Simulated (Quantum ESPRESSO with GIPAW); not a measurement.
# Chemical-shift anisotropy of ⁷⁷Se in Se

Se, trigonal, space group R3̄ (No. 148). The magnetic shielding tensors come from a GIPAW calculation (PBE, Quantum ESPRESSO), with the atoms as given. The plot shows what the Se site would give in a powder that doesn't spin, from the shielding tensor alone; couplings to other nuclei are left out, and 16 ppm of broadening is added. No reference line is used, so all values count from the isotropic shift.

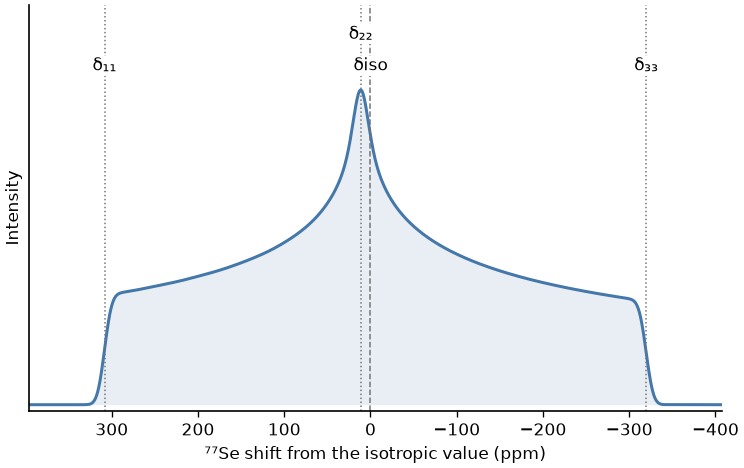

Each Se atom has two Se at 2.36 Å. The pattern begins at δ₁₁ = 308.4 ppm, peaks at δ₂₂ = 11.3 ppm and ends at δ₃₃ = −319.7 ppm: the shifts with the field along each of the tensor's own axes. The span is 628.1 ppm and the skew 0.05. Fast spinning at the magic angle would gather all this into one line at zero, the mean of the three. This is not the usual form of Se, which has the space group P3₁21.

Wall times in the study that this comes from, which may hold more runs than are used here (PBE, Se, 6 atoms, k-mesh 5×5×5, cutoff 55 Ry), all on 2 MPI ranks of Intel Xeon Platinum 8488C (Sapphire Rapids), shared host:

| program | run | wall time |
| --- | --- | --- |
| Quantum ESPRESSO's pw.x | SCF | 39 s |
| Quantum ESPRESSO's gipaw.x | NMR shieldings | 14 min |

Each time is that of one step. Some steps read the files of earlier runs, which need not all be listed here.

[This study's Quantum ESPRESSO runs used a patched development version (8.0dev).]
